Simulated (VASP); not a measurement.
# The band structure of Se

Selenium (Se) in the trigonal space group P3₁21; a = 4.366 Å and c = 4.954 Å. These bands were computed with LDA in VASP (a plane-wave cutoff of 350 eV and 8 × 8 × 6 k-points). Dots are the computed points. Zero is the top of the valence band.

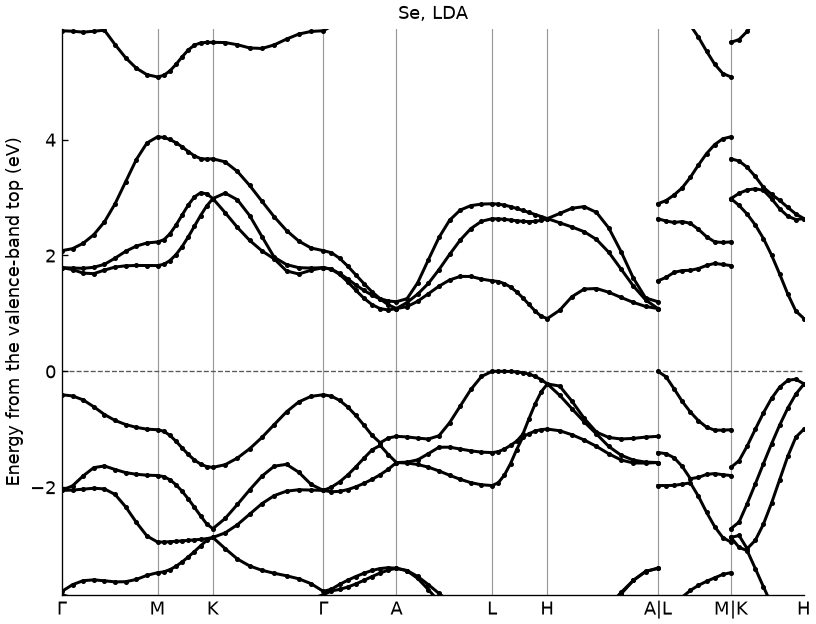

**Where on the path does the valence band peak?** At L.

**Where is the bottom of the conduction band?** At H.

**Is the gap on this path direct, and how large is it?** Indirect, 0.91 eV; the smallest vertical gap is 1.09 eV.

Gaps from LDA tend to fall short of measured ones, often by a third or more. The run leaves out spin–orbit coupling, which splits some of these bands by up to a few tenths of an eV.

The run (VASP, SCF and bands, LDA, Se, 3 atoms, k-mesh 8×8×6, cutoff 350 eV) took 7.6 s on 4 MPI ranks of AMD EPYC 9R45 (Zen 5), shared host.
